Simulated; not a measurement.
# Electronic density of states of ZnCl₂

ZnCl₂ (space group P4₂/nmc, No. 137); a = 3.700 Å and c = 10.670 Å. Calculated with the LDA functional (a plane-wave cutoff of 420 eV and 8 × 8 × 4 k-points); the density of states was taken on 10 × 10 × 4 k-points. The curves are smoothed (Gaussian, σ = 0.1 eV). Zero is the top of the valence band. Much of the empty weight without a curve is what the projection leaves unassigned; the run counts them as Zn 4p, though other empty shells have a part in them.

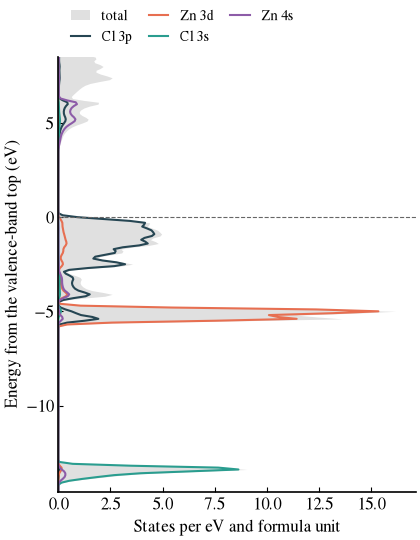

## Exercises

1. What are the lowest empty states made of?
2. Where in the plot is the highest peak of filled states, and what makes it?
3. Which shell makes up most of the top of the valence band?
4. Which shell gives the states between −14.0 and −13.3 eV, and how many electrons per formula unit do they hold?

## Answers

1. A mix of Zn 4s (59 %) and Cl 3p (24 %), counted over 1.5 eV from the edge.
2. Near −5.0 eV; almost purely Zn 3d (93 %).
3. Almost purely Cl 3p (94 %), counted over the uppermost 1 eV.
4. Almost purely Cl 3s (93 %); 4 electrons.

With LDA, a closed shell like Zn 3d comes out too close to the valence-band top. LDA as a rule gives too small a gap.

Measured cost: 9.4 s on 4 threads of Intel Xeon 6975P-C (Granite Rapids), shared host (SCF, fields at the nuclei and DOS, LDA, ZnCl2, 6 atoms, k-mesh 8×8×4, cutoff 420 eV, dense mesh 10×10×4).
